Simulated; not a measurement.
Geometry relaxation of AlH$_{3}$Cl$_{2}$O$_{2}$

- system: AlH$_{3}$Cl$_{2}$O$_{2}$
- method: RKS PBE0-D4/def2-SVP

The input holds or restrains some coordinates. Forces given for the steps count only the free coordinates.

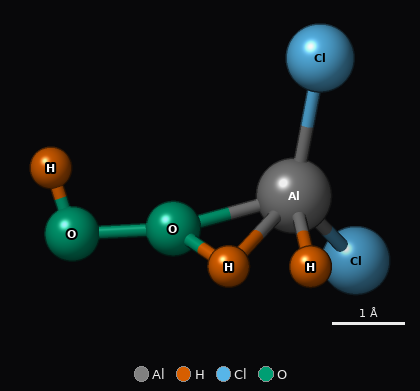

Fig. 1: The starting structure (ball-and-stick view, seen at a tilt). Sticks mark near contacts. Bond lengths as drawn: Al–Cl 2.03 to 2.04 Å, Al–H 1.70 to 1.80 Å, Al–O 1.78 Å, H–O 0.97 to 1.26 Å and O–O 1.41 Å.

**Key numbers**

- outcome: converged under the restraints of the input
- total energy: −35757.2473 eV
- mean-field energy: −35757.0816 eV
- dispersion energy: −0.1657 eV
- SCF solution under orbital rotations: stable
- largest force (length of the vector) at the end, held atoms and coordinates included: 1.658 eV/Å
- dipole moment: 4.01 D
- hardware: 4 threads of Intel Xeon @ 2.50GHz, 180 GiB of memory available, shared host
- wall time: 50 s (CPU time 2.6 min)
- peak memory: 0.23 GiB

**Input file**
```yaml
crystal:
  periodic: [false, false, false]
  atoms:
    - {symbol: Al, position_ang: [-0.341600, -0.951900, 0.135700]}
    - {symbol: H, position_ang: [-1.767600, -0.027400, 0.094300]}
    - {symbol: Cl, position_ang: [-0.431600, -2.333000, -1.346500]}
    - {symbol: Cl, position_ang: [0.048000, -1.384900, 2.087700]}
    - {symbol: H, position_ang: [-0.930000, 0.720300, -0.166600]}
    - {symbol: O, position_ang: [0.323600, 0.636300, -0.310200]}
    - {symbol: O, position_ang: [1.239900, 1.665400, -0.619000]}
    - {symbol: H, position_ang: [1.859200, 1.675100, 0.124600]}
basis:
  gaussian: {orbitals: def2-SVP}
hamiltonian: {xc: pbe0, dispersion: d4}
relax: {f_tol: 0.04, max_steps: 150, escape_saddle: false, constraints: [{distance: [0, 5]}, {distance: [1, 4]}, {distance: [0, 1]}, {distance: [4, 5]}]}
```

Launched with:
```bash
dft run in.yaml --threads 4 --pin off --events-out ev --progress --plain --max-ram 9574MiB
```

**Output**
```
Functional definition: PBE0
  name "PBE0"
  cite "Adamo & Barone, J. Chem. Phys. 110, 6158 (1999) doi:10.1063/1.478522"
  cite "Perdew, Burke & Ernzerhof, Phys. Rev. Lett. 77, 3865 (1996) doi:10.1103/PhysRevLett.77.3865"
  parent pbe
  parameter a = 0.25
  parameter kappa = 0.804
  parameter beta = 0.06672455060314922
  exchange = (1 - a)*pbe_x(kappa = kappa, mu = beta*pi^2/3) + a*exact_x
  correlation = pbe_c(beta = beta)
959 factors; integrals over basis functions are off by at most 3.7e-4 eV
mean field evaluation 1: about -35754.7376 eV, gradient 3.3e1 eV
mean field evaluation 2: about -35753.9314 eV, gradient 3.9e1 eV
mean field evaluation 4: about -35756.6854 eV, gradient 2.5e0 eV
mean field evaluation 8: about -35756.6944 eV, gradient 2.2e-2 eV
mean field -35756.69441141 eV, -1314.0342828614 hartree, gradient 4.1e-5 eV, S^2 0.000000; 0 other end points of the search recorded, 0 dependent functions left out
the calculation of the forces begins
reference -35756.69443804 eV, -1314.0342838400 hartree; 33, 33 occupied and 64, 64 virtual orbitals, 959 factors
relax step   1: F+E_penalty+E_count = -35756.85686156 eV  Δ(F+E_penalty+E_count) = +0.000e0 eV  max|allowed force component| = 1.190e0 eV/Å  Δτ_max = 0.0000 Å  (24 SCF iters, accepted)
  distance Al 0 - O 5 held at 1.778678 Å   reaction = -8.4295e-1 eV/Å
  distance H 1 - H 4 held at 1.152692 Å   reaction = +7.5808e-1 eV/Å
  distance Al 0 - H 1 held at 1.699968 Å   reaction = -1.8763e-2 eV/Å
  distance H 4 - O 5 held at 1.264591 Å   reaction = +6.1850e-1 eV/Å
these checks for a lower state are left out or cut short: starts, cluster_reference, orbital_swaps, neighbouring_geometries, increment
959 factors; integrals over basis functions are off by at most 4.0e-4 eV
mean field evaluation 16: about -35756.8830 eV, gradient 2.0e-1 eV
mean field -35756.88352472 eV, -1314.0412326472 hartree, gradient 8.3e-6 eV, S^2 0.000000; 0 other end points of the search recorded, 0 dependent functions left out
[... from here on the field's lines of each further geometry are left out, up to the last ...]
relax step   2: F+E_penalty+E_count = -35757.04317608 eV  Δ(F+E_penalty+E_count) = -1.863e-1 eV  max|allowed force component| = 4.899e-1 eV/Å  Δτ_max = 0.1181 Å  (29 SCF iters, accepted)
relax step   3: F+E_penalty+E_count = -35757.07857565 eV  Δ(F+E_penalty+E_count) = -3.540e-2 eV  max|allowed force component| = 6.390e-1 eV/Å  Δτ_max = 0.0697 Å  (28 SCF iters, accepted)
relax step   4: F+E_penalty+E_count = -35757.11586105 eV  Δ(F+E_penalty+E_count) = -3.729e-2 eV  max|allowed force component| = 6.102e-1 eV/Å  Δτ_max = 0.2000 Å  (31 SCF iters, accepted)
relax step   5: F+E_penalty+E_count = -35757.13584360 eV  Δ(F+E_penalty+E_count) = -1.998e-2 eV  max|allowed force component| = 1.136e-1 eV/Å  Δτ_max = 0.0670 Å  (24 SCF iters, accepted)
relax step   6: F+E_penalty+E_count = -35757.13731048 eV  Δ(F+E_penalty+E_count) = -1.467e-3 eV  max|allowed force component| = 1.132e-1 eV/Å  Δτ_max = 0.0318 Å  (25 SCF iters, accepted)
relax step   7: F+E_penalty+E_count = -35757.14568386 eV  Δ(F+E_penalty+E_count) = -8.373e-3 eV  max|allowed force component| = 8.431e-2 eV/Å  Δτ_max = 0.0774 Å  (28 SCF iters, accepted)
relax step   8: F+E_penalty+E_count = -35757.11780924 eV  Δ(F+E_penalty+E_count) = +2.787e-2 eV  max|allowed force component| = 8.415e-1 eV/Å  Δτ_max = 0.1966 Å  (32 SCF iters, rejected (line search))
relax step   9: F+E_penalty+E_count = -35757.16361038 eV  Δ(F+E_penalty+E_count) = -1.793e-2 eV  max|allowed force component| = 1.554e-1 eV/Å  Δτ_max = 0.0983 Å  (26 SCF iters, accepted)
relax step  10: F+E_penalty+E_count = -35757.18461262 eV  Δ(F+E_penalty+E_count) = -2.100e-2 eV  max|allowed force component| = 4.684e-1 eV/Å  Δτ_max = 0.0977 Å  (28 SCF iters, accepted)
relax step  11: F+E_penalty+E_count = -35757.20288405 eV  Δ(F+E_penalty+E_count) = -1.827e-2 eV  max|allowed force component| = 7.667e-1 eV/Å  Δτ_max = 0.1453 Å  (29 SCF iters, accepted)
relax step  12: F+E_penalty+E_count = -35757.22132396 eV  Δ(F+E_penalty+E_count) = -1.844e-2 eV  max|allowed force component| = 6.548e-1 eV/Å  Δτ_max = 0.0937 Å  (28 SCF iters, accepted)
relax step  13: F+E_penalty+E_count = -35757.24260890 eV  Δ(F+E_penalty+E_count) = -2.128e-2 eV  max|allowed force component| = 5.808e-2 eV/Å  Δτ_max = 0.0852 Å  (28 SCF iters, accepted)
relax step  14: F+E_penalty+E_count = -35757.24379989 eV  Δ(F+E_penalty+E_count) = -1.191e-3 eV  max|allowed force component| = 1.148e-1 eV/Å  Δτ_max = 0.0225 Å  (25 SCF iters, accepted)
relax step  15: F+E_penalty+E_count = -35757.24604997 eV  Δ(F+E_penalty+E_count) = -2.250e-3 eV  max|allowed force component| = 5.792e-2 eV/Å  Δτ_max = 0.0411 Å  (25 SCF iters, accepted)
relax step  16: F+E_penalty+E_count = -35757.24150448 eV  Δ(F+E_penalty+E_count) = +4.545e-3 eV  max|allowed force component| = 1.757e-1 eV/Å  Δτ_max = 0.0520 Å  (28 SCF iters, rejected (line search))
the calculation of the forces begins
reference -35757.08155780 eV, -1314.0485102286 hartree; 33, 33 occupied and 64, 64 virtual orbitals, 959 factors
relax step  17: F+E_penalty+E_count = -35757.24725588 eV  Δ(F+E_penalty+E_count) = -1.206e-3 eV  max|allowed force component| = 3.085e-2 eV/Å  Δτ_max = 0.0260 Å  (25 SCF iters, accepted)
  distance Al 0 - O 5 held at 1.778678 Å   reaction = -1.5292e0 eV/Å
  distance H 1 - H 4 held at 1.152692 Å   reaction = +6.6041e-1 eV/Å
  distance Al 0 - H 1 held at 1.699968 Å   reaction = -3.9125e-1 eV/Å
  distance H 4 - O 5 held at 1.264591 Å   reaction = +7.4413e-1 eV/Å
959 factors; integrals over basis functions are off by at most 3.9e-4 eV
mean field evaluation 128: about -35757.0815 eV, gradient 6.9e-4 eV
```

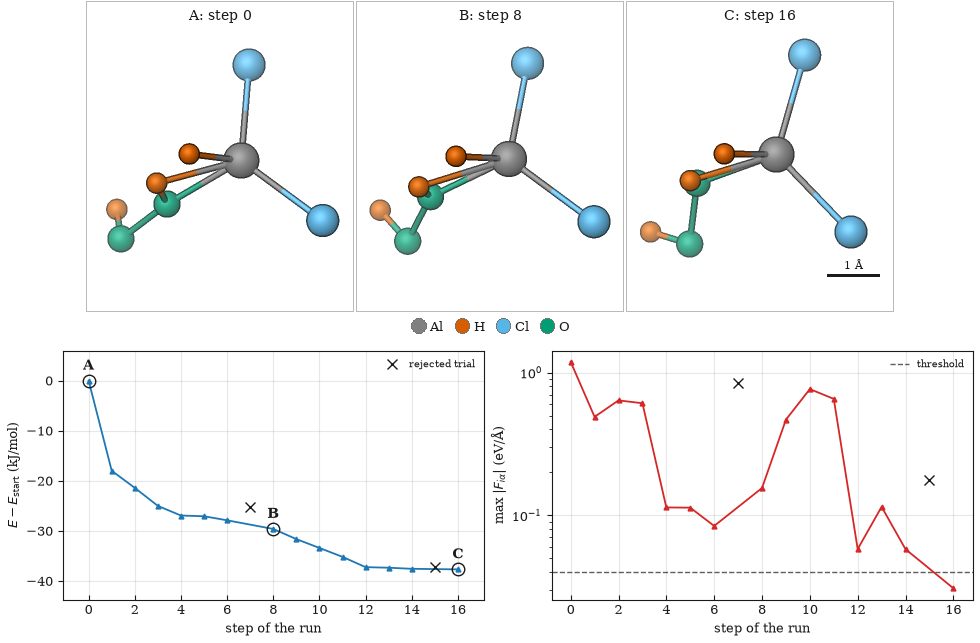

Fig. 2: Frames of the restrained relaxation (ball-and-stick view, seen at a tilt) above the curves, on which the letters mark them (the first geometry is step 0 here and step 1 in the log).

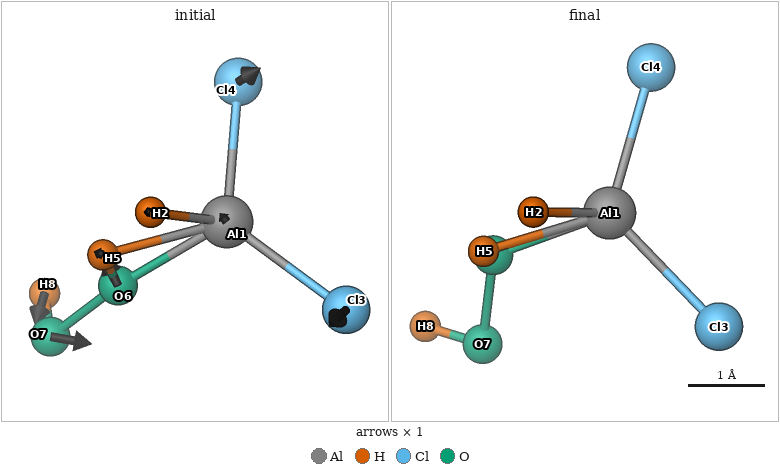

Fig. 3: Before (left) and after (right) the restrained relaxation, at one scale (ball-and-stick view, seen at a tilt). The black arrows give the displacements, at true length. The largest move after the best rigid fit is that of O7, 0.57 Å. Largest moves by element: O 0.57 Å, H 0.51 Å, Cl 0.48 Å, Al 0.15 Å. Distances before and after: Al1–Cl3 2.028 → 2.097 Å, Al1–Cl4 2.037 → 2.097 Å, Al1–H5 1.798 → 1.843 Å. Among the angles that change: Al1–O6–O7 161.5° → 123.8°, Cl4–Al1–H5 114.9° → 125.6°, Cl3–Al1–H5 119.7° → 114.1°. Over 16 geometry steps the energy falls by 37.7 kJ/mol. The largest force component goes from 1.2 to 0.031 eV/Å. The line search rejected the trial steps at points 7, 15 (counted from 0) and went back. (Atoms are counted from 1 in the order of the input.)

```
mean field -35757.08153032 eV, -1314.0485092188 hartree, gradient 8.5e-5 eV, S^2 0.000000; 1 other end points of the search recorded, 0 dependent functions left out
the calculation of the forces begins
reference -35757.08155780 eV, -1314.0485102286 hartree; 33, 33 occupied and 64, 64 virtual orbitals, 959 factors
Total energy: -35757.24728336 eV, -1314.0546005308 hartree
Atom 0 at    -0.361796    -0.881024     0.263603 Å, force    -0.231039    -1.636315     0.133850 eV/Å
Atom 1 at    -1.773021     0.054340     0.110542 Å, force     0.160699     0.657035    -0.163096 eV/Å
Atom 2 at    -0.036454    -2.057588    -1.441694 Å, force    -0.013787     0.010228     0.030854 eV/Å
Atom 3 at    -0.169180    -1.724644     2.173591 Å, force    -0.004892    -0.011868    -0.004354 eV/Å
Atom 4 at    -0.945548     0.828542    -0.100639 Å, force     0.266022    -0.481759     0.241606 eV/Å
Atom 5 at     0.296703     0.765654     0.127498 Å, force    -0.162089     1.453601    -0.229806 eV/Å
Atom 6 at     1.284480     1.140682    -0.803417 Å, force    -0.025198    -0.011700    -0.017214 eV/Å
Atom 7 at     1.704718     1.873938    -0.329484 Å, force     0.010284     0.020778     0.008159 eV/Å
Dipole moment:     0.100133     0.828447    -0.018552 e Å
```

**Trajectory as extended XYZ (Å, eV, eV/Å), 13 of the 17 frames kept, from step=1 to step=17**
```
8
Properties=species:S:1:pos:R:3:forces:R:3 step=1 energy=-35756.85686
Al   -0.3416   -0.9519    0.1357   -0.0979  -0.1433   0.1187
H    -1.7676   -0.0274    0.0943    0.5618   0.8504  -0.2956
Cl   -0.4316   -2.3330   -1.3465    0.0461  -1.0238  -0.9132
Cl    0.0480   -1.3849    2.0877    0.3308  -0.4540   1.1903
H    -0.9300    0.7203   -0.1666    0.0032  -0.0491   0.0900
O     0.3236    0.6363   -0.3102   -0.3380   1.5406  -0.1413
O     1.2399    1.6654   -0.6190   -0.3491  -0.4604  -0.4135
H     1.8592    1.6751    0.1246   -0.1569  -0.2603   0.3646
8
Properties=species:S:1:pos:R:3:forces:R:3 step=2 energy=-35757.04318
Al   -0.3644   -0.9250    0.1436    0.0400  -1.3951   0.2837
H    -1.7599    0.0428    0.0680    0.3224   0.6391  -0.0851
Cl   -0.3949   -2.4080   -1.3493    0.0260   0.0688   0.1266
Cl    0.1191   -1.4699    2.1286   -0.0235   0.0552  -0.2069
H    -0.9456    0.8237   -0.1683    0.5523  -0.5356  -0.0610
O     0.2962    0.6548   -0.3375   -0.8818   1.6451  -0.1552
O     1.2671    1.6149   -0.6595    0.2824  -0.4793   0.4899
H     1.7823    1.6667    0.1744   -0.3178   0.0018  -0.3920
8
Properties=species:S:1:pos:R:3:forces:R:3 step=4 energy=-35757.11586
Al   -0.3323   -0.9206    0.1093    0.0891  -1.1793   0.3225
H    -1.7373    0.0364    0.1042    0.2341   0.9936  -0.2366
Cl   -0.4331   -2.4335   -1.3359    0.0341   0.0266  -0.0283
Cl    0.1653   -1.4712    2.0780    0.0445   0.0257  -0.0239
H    -0.9924    0.8731   -0.1677    0.2605  -0.7284   0.0031
O     0.2425    0.6924   -0.3718    0.0508   1.3414  -0.1208
O     1.4426    1.4194   -0.6437   -0.6102  -0.3498   0.1493
H     1.6446    1.8040    0.2276   -0.1030  -0.1297  -0.0653
8
Properties=species:S:1:pos:R:3:forces:R:3 step=5 energy=-35757.13584
Al   -0.3380   -0.9241    0.1251   -0.0310  -1.0137   0.2449
H    -1.7312    0.0494    0.0917    0.0646   0.8608  -0.1927
Cl   -0.4047   -2.4094   -1.3476    0.0276  -0.0394  -0.0238
Cl    0.1974   -1.4511    2.0867    0.0343  -0.0248   0.0243
H    -1.0056    0.8982   -0.1947    0.5089  -0.8787   0.0636
O     0.2327    0.6927   -0.3483   -0.6147   1.1222  -0.1265
O     1.3999    1.4068   -0.6459   -0.0174  -0.0226   0.0775
H     1.6494    1.7374    0.2331    0.0277  -0.0037  -0.0674
8
Properties=species:S:1:pos:R:3:forces:R:3 step=6 energy=-35757.13731
Al   -0.3620   -0.9114    0.1314    0.2001  -1.1490   0.2344
H    -1.7611    0.0536    0.0962    0.2250   0.8733  -0.2449
Cl   -0.3777   -2.3933   -1.3526   -0.0243   0.0139   0.0233
Cl    0.2066   -1.4507    2.0842   -0.0340  -0.0107  -0.0090
H    -1.0121    0.8778   -0.2011    0.3570  -0.6159   0.0818
O     0.2332    0.6998   -0.3304   -0.7053   0.8575  -0.0667
O     1.4056    1.3918   -0.6490   -0.0491   0.0131  -0.0150
H     1.6673    1.7323    0.2212    0.0306   0.0177  -0.0039
8
Properties=species:S:1:pos:R:3:forces:R:3 step=8 energy=-35757.11781 accepted=F
Al   -0.3549   -0.9149    0.1892   -0.1127  -1.3362   0.3104
H    -1.7556    0.0344    0.0254   -0.1264   0.7024  -0.1907
Cl   -0.3640   -2.3434   -1.3501    0.0854   0.1136  -0.0169
Cl    0.1573   -1.5940    2.1188   -0.0777   0.0311  -0.1021
H    -1.0301    0.8716   -0.2929    0.7509  -0.9023   0.5854
O     0.2078    0.7535   -0.0629    0.3753   2.0557  -0.8828
O     1.3597    1.3541   -0.6912   -0.2754  -0.1647   0.8415
H     1.7797    1.8386    0.0636   -0.6194  -0.4996  -0.5449
8
Properties=species:S:1:pos:R:3:forces:R:3 step=9 energy=-35757.16361
Al   -0.3510   -0.9131    0.1706   -0.0014  -1.1915   0.2500
H    -1.7552    0.0389    0.0624    0.0594   0.8419  -0.1860
Cl   -0.3519   -2.3496   -1.3578    0.0405   0.0529  -0.0188
Cl    0.1462   -1.5511    2.1131   -0.0373   0.0007  -0.0323
H    -1.0240    0.8781   -0.2371    0.5134  -0.8097   0.2443
O     0.2303    0.7341   -0.1651   -0.3591   1.2576  -0.2344
O     1.3792    1.3588   -0.6879   -0.1520  -0.1554  -0.0237
H     1.7264    1.8039    0.1018   -0.0635   0.0035   0.0009
8
Properties=species:S:1:pos:R:3:forces:R:3 step=10 energy=-35757.18461
Al   -0.3542   -0.9071    0.1978   -0.0430  -1.3562   0.2557
H    -1.7615    0.0397    0.0837    0.0732   0.7653  -0.2703
Cl   -0.3077   -2.2914   -1.3829    0.0467   0.1013   0.0388
Cl    0.0855   -1.6008    2.1366   -0.0427   0.0096  -0.0810
H    -1.0113    0.8474   -0.2535    0.4816  -0.6907   0.4202
O     0.2372    0.7473   -0.0798   -0.1184   1.4472  -0.4649
O     1.3703    1.3160   -0.7183   -0.1523  -0.0186   0.4684
H     1.7416    1.8488    0.0164   -0.2453  -0.2580  -0.3668
8
Properties=species:S:1:pos:R:3:forces:R:3 step=12 energy=-35757.22132
Al   -0.3531   -0.8962    0.2442   -0.1449  -1.5548   0.1944
H    -1.7647    0.0458    0.1447    0.1236   0.6958  -0.3175
Cl   -0.1399   -2.1496   -1.4321    0.0025   0.0877   0.1130
Cl   -0.1026   -1.6929    2.1762    0.0139   0.0295  -0.1197
H    -0.9776    0.8220   -0.1817    0.3533  -0.5525   0.4266
O     0.2674    0.7570    0.0306    0.0807   1.5589  -0.5535
O     1.3340    1.2234   -0.7912   -0.1271   0.1773   0.6548
H     1.7365    1.8905   -0.1907   -0.3019  -0.4419  -0.3980
8
Properties=species:S:1:pos:R:3:forces:R:3 step=13 energy=-35757.24261
Al   -0.3567   -0.8721    0.2559   -0.1905  -1.6095   0.2086
H    -1.7797    0.0478    0.1182    0.1863   0.7042  -0.2221
Cl   -0.0741   -2.0974   -1.4180    0.0089   0.0100  -0.0581
Cl   -0.1258   -1.7197    2.1591    0.0028   0.0177   0.0392
H    -0.9694    0.8259   -0.1399    0.2171  -0.4495   0.2850
O     0.2739    0.7824    0.0871   -0.2032   1.3153  -0.2143
O     1.2950    1.1774   -0.7974   -0.0242  -0.0317  -0.0411
H     1.7367    1.8556   -0.2649    0.0027   0.0435   0.0029
8
Properties=species:S:1:pos:R:3:forces:R:3 step=14 energy=-35757.24380
Al   -0.3571   -0.8729    0.2645   -0.2098  -1.5811   0.1936
H    -1.7772    0.0502    0.1194    0.1664   0.6948  -0.2084
Cl   -0.0623   -2.0785   -1.4202    0.0090  -0.0213  -0.0681
Cl   -0.1365   -1.7309    2.1640    0.0037   0.0230   0.0346
H    -0.9666    0.8284   -0.1377    0.2462  -0.4803   0.2899
O     0.2760    0.7803    0.0920   -0.1950   1.3535  -0.2127
O     1.2963    1.1639   -0.7985   -0.0721  -0.1032  -0.0897
H     1.7273    1.8593   -0.2835    0.0516   0.1148   0.0609
8
Properties=species:S:1:pos:R:3:forces:R:3 step=16 energy=-35757.24150 accepted=F
Al   -0.3565   -0.8826    0.2726   -0.3285  -1.7047   0.1390
H    -1.7596    0.0623    0.1041    0.1094   0.5845  -0.1971
Cl   -0.0425   -2.0648   -1.4304    0.0130   0.0134   0.0155
Cl   -0.1863   -1.7494    2.1778    0.0014   0.0467  -0.0496
H    -0.9255    0.8269   -0.1159    0.3269  -0.5140   0.4840
O     0.3100    0.7616    0.1454   -0.2088   1.6436  -0.4137
O     1.2531    1.1681   -0.8174    0.1207  -0.0420   0.0360
H     1.7071    1.8778   -0.3361   -0.0342  -0.0276  -0.0140
8
Properties=species:S:1:pos:R:3:forces:R:3 step=17 energy=-35757.24726
Al   -0.3618   -0.8810    0.2636   -0.2310  -1.6363   0.1338
H    -1.7730    0.0543    0.1105    0.1607   0.6570  -0.1631
Cl   -0.0365   -2.0576   -1.4417   -0.0138   0.0102   0.0309
Cl   -0.1692   -1.7246    2.1736   -0.0049  -0.0119  -0.0044
H    -0.9455    0.8285   -0.1006    0.2660  -0.4818   0.2416
O     0.2967    0.7657    0.1275   -0.1621   1.4536  -0.2298
O     1.2845    1.1407   -0.8034   -0.0252  -0.0117  -0.0172
H     1.7047    1.8739   -0.3295    0.0103   0.0208   0.0082
```
